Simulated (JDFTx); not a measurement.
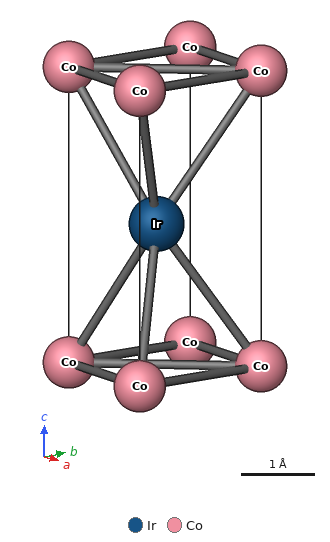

The structure as given in the input (ball-and-stick view of the cell of the calculation, seen slightly off an axis). An atom can appear more than once, as a periodic image.

Geometry relaxation of CoIr (part 1 of 3)

System: CoIr (P-6m2, 2 atoms in the cell).
Method: Kohn-Sham DFT of a periodic cell, PBE, PseudoDojo-SR-PBE-0.5-standard, spin-polarised (JDFTx 1.7.0 (patched build)).

The structure derives from a Materials Project entry.

Log:
```
*************** JDFTx 1.7.0 (patched build) ***************

Input parsed successfully to the following command list (including defaults):
[... the input with its defaults ...]

---------- Setting up symmetries ----------

Found 24 point-group symmetries of the bravais lattice
Found 12 space-group symmetries with basis
Applied RMS atom displacement 1.45906e-10 bohrs to make symmetries exact.

---------- Initializing the Grid ----------
R =
[      5.05434     -2.52717            0  ]
[            0      4.37718            0  ]
[            0            0      7.75264  ]
unit cell volume = 171.518
G =
[    1.24313    0.71772         -0  ]
[          0    1.43544          0  ]
[          0         -0   0.810457  ]
Minimum fftbox size, Smin = [  48  48  72  ]
Chosen fftbox size, S = [  48  48  72  ]

---------- Initializing tighter grid for wavefunction operations ----------
R =
[      5.05434     -2.52717            0  ]
[            0      4.37718            0  ]
[            0            0      7.75264  ]
unit cell volume = 171.518
G =
[    1.24313    0.71772         -0  ]
[          0    1.43544          0  ]
[          0         -0   0.810457  ]
Minimum fftbox size, Smin = [  32  32  52  ]
Chosen fftbox size, S = [  32  32  54  ]

---------- Exchange Correlation functional ----------
Initalized PBE GGA exchange.
Initalized PBE GGA correlation.

---------- Setting up pseudopotentials ----------
Width of ionic core gaussian charges (only for fluid interactions / plotting) set to 0

Reading pseudopotential file 'pseudo/Ir.upf':
  'Ir' pseudopotential, 'PBE' functional
  Generated using ONCVPSP code by D. R. Hamann
  17 valence electrons, 4 orbitals, 8 projectors, 1001 radial grid points, with lMax = 3
    5S    l: 0   occupation:  2.0   eigenvalue: -3.600919
    5P    l: 1   occupation:  6.0   eigenvalue: -2.010143
    5D    l: 2   occupation:  7.0   eigenvalue: -0.262668
    6S    l: 0   occupation:  2.0   eigenvalue: -0.232672
  Core radius for overlap checks: 2.19 bohrs.

Reading pseudopotential file 'pseudo/Co.upf':
  'Co' pseudopotential, 'PBE' functional
  Generated using ONCVPSP code by D. R. Hamann
  17 valence electrons, 4 orbitals, 6 projectors, 1001 radial grid points, with lMax = 2
    3S    l: 0   occupation:  2.0   eigenvalue: -3.763303
    3P    l: 1   occupation:  6.0   eigenvalue: -2.412101
    3D    l: 2   occupation:  7.0   eigenvalue: -0.301498
    4S    l: 0   occupation:  2.0   eigenvalue: -0.201022
  Core radius for overlap checks: 1.60 bohrs.

Initialized 2 species with 2 total atoms.

Folded 1 k-points by 3x3x2 to 18 k-points.

---------- Setting up k-points, bands, fillings ----------
Adding inversion symmetry to k-mesh for non-inversion-symmetric unit cell.
Reduced to 6 k-points under symmetry.
Computing the number of bands and number of electrons
Calculating initial fillings.
nElectrons:  34.000000   nBands: 24   nStates: 12

----- Setting up reduced wavefunction bases (one per k-point) -----
average nbasis = 2722.389 , ideal nbasis = 2724.360

---------- Setting up ewald sum ----------
Optimum gaussian width for ewald sums = 1.974731 bohr.
Real space sum over 1521 unit cells with max indices [  6  6  4  ]
Reciprocal space sum over 1815 terms with max indices [  5  5  7  ]

---------- Allocating electronic variables ----------
Initializing wave functions:  linear combination of atomic orbitals
Note: number of bands (24) exceeds available atomic orbitals (20)
Ir (M=0.6) pseudo-atom majority spin occupations:   s ( 1 0 )  p ( 3 )  d ( 4.8 )
Ir (M=0.6) pseudo-atom minority spin occupations:   s ( 1 0 )  p ( 3 )  d ( 4.2 )
Co (M=1) pseudo-atom majority spin occupations:   s ( 1 0 )  p ( 3 )  d ( 5 )
Co (M=1) pseudo-atom minority spin occupations:   s ( 1 0 )  p ( 3 )  d ( 4 )
	FillingsUpdate:  mu: +2.113717715  nElectrons: 34.000000  magneticMoment: [ Abs: 0.57068  Tot: +0.55549 ]
LCAOMinimize: Iter:   0  F: -234.7544003879335719  |grad|_K:  4.655e-02  alpha:  1.000e+00
	FillingsUpdate:  mu: +1.758752825  nElectrons: 34.000000  magneticMoment: [ Abs: 0.24144  Tot: +0.00187 ]
LCAOMinimize: Iter:   1  F: -242.4020895944983920  |grad|_K:  6.088e-02  alpha:  3.015e-01  linmin: -1.392e-01  cgtest:  3.716e-01
	FillingsUpdate:  mu: +1.310060050  nElectrons: 34.000000  magneticMoment: [ Abs: 0.87588  Tot: -0.87588 ]
[... 66 lines of inner loops ...]
LCAOMinimize: Iter:  25  F: -248.8787051523505056  |grad|_K:  8.034e-06  alpha:  8.313e-01  linmin:  2.705e-04  cgtest: -1.226e-02
	FillingsUpdate:  mu: +0.858288193  nElectrons: 34.000000  magneticMoment: [ Abs: 2.48043  Tot: -2.39425 ]
LCAOMinimize: Iter:  26  F: -248.8787052038014451  |grad|_K:  1.511e-05  alpha:  2.334e-01  linmin:  4.478e-04  cgtest: -1.434e-03
LCAOMinimize: Converged (|Delta F|<1.000000e-06 for 2 iters).

--------- Lattice Minimization ---------

-------- Electronic minimization -----------
Will mix electronic density at each iteration.
	FillingsUpdate:  mu: +0.858288193  nElectrons: 34.000000  magneticMoment: [ Abs: 2.48043  Tot: -2.39425 ]
	FillingsUpdate:  mu: +0.854070616  nElectrons: 34.000000  magneticMoment: [ Abs: 2.48043  Tot: -2.39425 ]
SCF: Cycle:  0   F: -248.926844845546157   dF: -4.814e-02   |Residual|: 1.787e-01   |deigs|: 2.109e-01
	FillingsUpdate:  mu: +0.825307758  nElectrons: 34.000000  magneticMoment: [ Abs: 2.52042  Tot: -2.37033 ]
SCF: Cycle:  1   F: -248.622304681461543   dF: +3.045e-01   |Residual|: 3.736e-01   |deigs|: 3.898e-02
	FillingsUpdate:  mu: +0.830529432  nElectrons: 34.000000  magneticMoment: [ Abs: 2.32077  Tot: -2.22142 ]
SCF: Cycle:  2   F: -248.820261459296802   dF: -1.980e-01   |Residual|: 2.330e-01   |deigs|: 2.734e-02
	FillingsUpdate:  mu: +0.828669782  nElectrons: 34.000000  magneticMoment: [ Abs: 2.27389  Tot: -2.15318 ]
SCF: Cycle:  3   F: -248.954036134652000   dF: -1.338e-01   |Residual|: 3.978e-02   |deigs|: 1.037e-02
	FillingsUpdate:  mu: +0.829231423  nElectrons: 34.000000  magneticMoment: [ Abs: 2.34873  Tot: -2.20832 ]
SCF: Cycle:  4   F: -248.947158330612268   dF: +6.878e-03   |Residual|: 6.813e-02   |deigs|: 1.465e-03
	FillingsUpdate:  mu: +0.829004276  nElectrons: 34.000000  magneticMoment: [ Abs: 2.41782  Tot: -2.26614 ]
SCF: Cycle:  5   F: -248.949970703676740   dF: -2.812e-03   |Residual|: 5.395e-02   |deigs|: 8.461e-04
	FillingsUpdate:  mu: +0.828374270  nElectrons: 34.000000  magneticMoment: [ Abs: 2.59430  Tot: -2.42017 ]
SCF: Cycle:  6   F: -248.953560524091500   dF: -3.590e-03   |Residual|: 2.227e-02   |deigs|: 1.889e-03
	FillingsUpdate:  mu: +0.828025704  nElectrons: 34.000000  magneticMoment: [ Abs: 2.67711  Tot: -2.50373 ]
SCF: Cycle:  7   F: -248.954394419655131   dF: -8.339e-04   |Residual|: 5.039e-03   |deigs|: 1.055e-03
	FillingsUpdate:  mu: +0.828024981  nElectrons: 34.000000  magneticMoment: [ Abs: 2.67419  Tot: -2.50943 ]
SCF: Cycle:  8   F: -248.954410991580772   dF: -1.657e-05   |Residual|: 4.014e-03   |deigs|: 1.683e-04
	FillingsUpdate:  mu: +0.827963166  nElectrons: 34.000000  magneticMoment: [ Abs: 2.69328  Tot: -2.53140 ]
SCF: Cycle:  9   F: -248.954415765574083   dF: -4.774e-06   |Residual|: 2.887e-03   |deigs|: 2.415e-04
	FillingsUpdate:  mu: +0.827902470  nElectrons: 34.000000  magneticMoment: [ Abs: 2.70450  Tot: -2.54224 ]
SCF: Cycle: 10   F: -248.954427978444841   dF: -1.221e-05   |Residual|: 1.798e-03   |deigs|: 1.516e-04
	FillingsUpdate:  mu: +0.827871375  nElectrons: 34.000000  magneticMoment: [ Abs: 2.71329  Tot: -2.55146 ]
SCF: Cycle: 11   F: -248.954429526996933   dF: -1.549e-06   |Residual|: 1.494e-03   |deigs|: 1.135e-04
	FillingsUpdate:  mu: +0.827773629  nElectrons: 34.000000  magneticMoment: [ Abs: 2.74040  Tot: -2.57957 ]
SCF: Cycle: 12   F: -248.954430768799284   dF: -1.242e-06   |Residual|: 7.711e-04   |deigs|: 3.550e-04
	FillingsUpdate:  mu: +0.827765476  nElectrons: 34.000000  magneticMoment: [ Abs: 2.73692  Tot: -2.57730 ]
SCF: Cycle: 13   F: -248.954431789195866   dF: -1.020e-06   |Residual|: 5.763e-04   |deigs|: 4.185e-05
	FillingsUpdate:  mu: +0.827793288  nElectrons: 34.000000  magneticMoment: [ Abs: 2.72896  Tot: -2.56933 ]
SCF: Cycle: 14   F: -248.954432128082061   dF: -3.389e-07   |Residual|: 1.090e-04   |deigs|: 8.786e-05
	FillingsUpdate:  mu: +0.827788812  nElectrons: 34.000000  magneticMoment: [ Abs: 2.73126  Tot: -2.57155 ]
SCF: Cycle: 15   F: -248.954432172983189   dF: -4.490e-08   |Residual|: 6.216e-05   |deigs|: 2.500e-05
	FillingsUpdate:  mu: +0.827788075  nElectrons: 34.000000  magneticMoment: [ Abs: 2.73174  Tot: -2.57204 ]
SCF: Cycle: 16   F: -248.954432196421664   dF: -2.344e-08   |Residual|: 7.385e-05   |deigs|: 9.601e-06
	FillingsUpdate:  mu: +0.827787997  nElectrons: 34.000000  magneticMoment: [ Abs: 2.73193  Tot: -2.57221 ]
SCF: Cycle: 17   F: -248.954432210845368   dF: -1.442e-08   |Residual|: 3.753e-05   |deigs|: 6.407e-06
	FillingsUpdate:  mu: +0.827788896  nElectrons: 34.000000  magneticMoment: [ Abs: 2.73171  Tot: -2.57196 ]
SCF: Cycle: 18   F: -248.954432215437691   dF: -4.592e-09   |Residual|: 6.785e-06   |deigs|: 6.675e-06
	FillingsUpdate:  mu: +0.827788630  nElectrons: 34.000000  magneticMoment: [ Abs: 2.73182  Tot: -2.57207 ]
SCF: Cycle: 19   F: -248.954432216655420   dF: -1.218e-09   |Residual|: 1.886e-06   |deigs|: 5.655e-06
	FillingsUpdate:  mu: +0.827788629  nElectrons: 34.000000  magneticMoment: [ Abs: 2.73181  Tot: -2.57206 ]
SCF: Cycle: 20   F: -248.954432217268646   dF: -6.132e-10   |Residual|: 2.017e-06   |deigs|: 9.208e-06
	FillingsUpdate:  mu: +0.827788571  nElectrons: 34.000000  magneticMoment: [ Abs: 2.73183  Tot: -2.57208 ]
SCF: Cycle: 21   F: -248.954432217371306   dF: -1.027e-10   |Residual|: 1.774e-06   |deigs|: 7.156e-06
SCF: Converged (|Delta E|<1.000000e-09 for 2 iters).

Setting wave functions to eigenvectors of Hamiltonian
# Lattice vectors:
R =
[      5.05434     -2.52717            0  ]
[            0      4.37718            0  ]
[            0            0      7.75264  ]
unit cell volume = 171.518

# Strain tensor in Cartesian coordinates:
[            0            0            0  ]
[            0            0            0  ]
[            0            0            0  ]

# Stress tensor in Cartesian coordinates [Eh/a0^3]:
[ -0.000902028  3.09113e-14            0  ]
[  3.09113e-14 -0.000902028            0  ]
[            0            0  2.87543e-05  ]

# Ionic positions in lattice coordinates:
ion Ir   0.666666666683333   0.333333333316667   0.500000000000000 1
ion Co   0.000000000016667  -0.000000000016667   0.000000000000000 1

# Forces in Cartesian coordinates:
force Ir   0.000000000000000  -0.000000000000000   0.000000000000000 1
force Co   0.000000000000000   0.000000000000000   0.000000000000000 1

# Energy components:
   Eewald =     -189.1734446809252290
       EH =       54.0553458550743855
     Eloc =     -170.2077377847819264
      Enl =      -12.9540725557959782
      Exc =      -49.9214416328063422
 Exc_core =       19.2101714435278552
       KE =      100.0384699438598659
-------------------------------------
     Etot =     -248.9527094118473656
       TS =        0.0017228055239364
-------------------------------------
        F =     -248.9544322173713056

LatticeMinimize: Iter:   0  F: -248.954432217371306  |grad|_K:  3.939e-02

#--- Lowdin population analysis ---
# oxidation-state Ir +0.008
# magnetic-moments Ir -1.024
# oxidation-state Co +0.360
# magnetic-moments Co -1.615

-------- Electronic minimization -----------
Will mix electronic density at each iteration.
	FillingsUpdate:  mu: +0.827788571  nElectrons: 34.000000  magneticMoment: [ Abs: 2.75884  Tot: -2.59751 ]
	FillingsUpdate:  mu: +0.817807074  nElectrons: 34.000000  magneticMoment: [ Abs: 2.73124  Tot: -2.57208 ]
SCF: Cycle:  0   F: -248.955464052944535   dF: +3.153e-04   |Residual|: 1.423e-02   |deigs|: 2.685e-05
	FillingsUpdate:  mu: +0.816514399  nElectrons: 34.000000  magneticMoment: [ Abs: 2.77370  Tot: -2.60336 ]
SCF: Cycle:  1   F: -248.937328872796996   dF: +1.814e-02   |Residual|: 9.782e-02   |deigs|: 3.536e-03
	FillingsUpdate:  mu: +0.817611725  nElectrons: 34.000000  magneticMoment: [ Abs: 2.73904  Tot: -2.57792 ]
SCF: Cycle:  2   F: -248.955863270598257   dF: -1.853e-02   |Residual|: 2.099e-03   |deigs|: 2.991e-03
	FillingsUpdate:  mu: +0.817683121  nElectrons: 34.000000  magneticMoment: [ Abs: 2.74447  Tot: -2.58165 ]
SCF: Cycle:  3   F: -248.955807513714547   dF: +5.576e-05   |Residual|: 6.462e-03   |deigs|: 2.520e-04
	FillingsUpdate:  mu: +0.817632151  nElectrons: 34.000000  magneticMoment: [ Abs: 2.75085  Tot: -2.58683 ]
SCF: Cycle:  4   F: -248.955847146038849   dF: -3.963e-05   |Residual|: 4.270e-03   |deigs|: 1.116e-04
	FillingsUpdate:  mu: +0.817576144  nElectrons: 34.000000  magneticMoment: [ Abs: 2.75877  Tot: -2.59506 ]
SCF: Cycle:  5   F: -248.955863828020284   dF: -1.668e-05   |Residual|: 2.448e-03   |deigs|: 1.216e-04
	FillingsUpdate:  mu: +0.817553083  nElectrons: 34.000000  magneticMoment: [ Abs: 2.76341  Tot: -2.59990 ]
SCF: Cycle:  6   F: -248.955870399904427   dF: -6.572e-06   |Residual|: 1.306e-03   |deigs|: 7.159e-05
	FillingsUpdate:  mu: +0.817532206  nElectrons: 34.000000  magneticMoment: [ Abs: 2.76829  Tot: -2.60522 ]
SCF: Cycle:  7   F: -248.955872417739641   dF: -2.018e-06   |Residual|: 3.089e-04   |deigs|: 6.984e-05
	FillingsUpdate:  mu: +0.817519140  nElectrons: 34.000000  magneticMoment: [ Abs: 2.76985  Tot: -2.60692 ]
SCF: Cycle:  8   F: -248.955872523993662   dF: -1.063e-07   |Residual|: 8.970e-05   |deigs|: 2.481e-05
	FillingsUpdate:  mu: +0.817517346  nElectrons: 34.000000  magneticMoment: [ Abs: 2.77024  Tot: -2.60733 ]
SCF: Cycle:  9   F: -248.955872538634566   dF: -1.464e-08   |Residual|: 6.263e-05   |deigs|: 4.594e-06
	FillingsUpdate:  mu: +0.817518212  nElectrons: 34.000000  magneticMoment: [ Abs: 2.77018  Tot: -2.60724 ]
SCF: Cycle: 10   F: -248.955872545850411   dF: -7.216e-09   |Residual|: 2.438e-05   |deigs|: 1.928e-06
	FillingsUpdate:  mu: +0.817518215  nElectrons: 34.000000  magneticMoment: [ Abs: 2.77035  Tot: -2.60738 ]
SCF: Cycle: 11   F: -248.955872547809093   dF: -1.959e-09   |Residual|: 6.173e-06   |deigs|: 1.938e-06
	FillingsUpdate:  mu: +0.817518165  nElectrons: 34.000000  magneticMoment: [ Abs: 2.77032  Tot: -2.60734 ]
SCF: Cycle: 12   F: -248.955872548358059   dF: -5.490e-10   |Residual|: 4.791e-06   |deigs|: 7.962e-07
	FillingsUpdate:  mu: +0.817517955  nElectrons: 34.000000  magneticMoment: [ Abs: 2.77037  Tot: -2.60738 ]
SCF: Cycle: 13   F: -248.955872548611495   dF: -2.534e-10   |Residual|: 2.615e-06   |deigs|: 9.463e-07
SCF: Converged (|Delta E|<1.000000e-09 for 2 iters).

Setting wave functions to eigenvectors of Hamiltonian
# Lattice vectors:
R =
[      5.07967     -2.53983            0  ]
[ -8.68061e-13      4.39912            0  ]
[            0            0       7.7514  ]
unit cell volume = 173.213

# Strain tensor in Cartesian coordinates:
[   0.00501175 -1.71848e-13            0  ]
[ -1.71746e-13   0.00501175            0  ]
[            0            0 -0.000159762  ]

# Stress tensor in Cartesian coordinates [Eh/a0^3]:
[ -0.000765982  2.65109e-14            0  ]
[  2.65111e-14 -0.000765982            0  ]
[            0            0  8.38628e-05  ]

# Ionic positions in lattice coordinates:
ion Ir   0.666666666683333   0.333333333316667   0.500000000000000 1
ion Co   0.000000000016667  -0.000000000016667   0.000000000000000 1

# Forces in Cartesian coordinates:
force Ir   0.000000000000000   0.000000000000000   0.000000000000000 1
force Co  -0.000000000000000  -0.000000000000000   0.000000000000000 1

# Energy components:
   Eewald =     -188.5378358597415058
       EH =       54.3868119000947416
     Eloc =     -171.1615721972173674
      Enl =      -12.9606416828872266
      Exc =      -49.9127916023544671
 Exc_core =       19.2101708922544496
       KE =      100.0216140238681959
-------------------------------------
     Etot =     -248.9542445259831425
       TS =        0.0016280226283405
-------------------------------------
        F =     -248.9558725486114952

LatticeMinimize: Iter:   1  F: -248.955872548611495  |grad|_K:  3.387e-02  alpha:  1.000e+00  linmin: -9.985e-01

#--- Lowdin population analysis ---
# oxidation-state Ir +0.001
# magnetic-moments Ir -1.042
# oxidation-state Co +0.362
# magnetic-moments Co -1.634
```

The command was `jdftx -c 1 -i CoIr.in -o CoIr.out`.
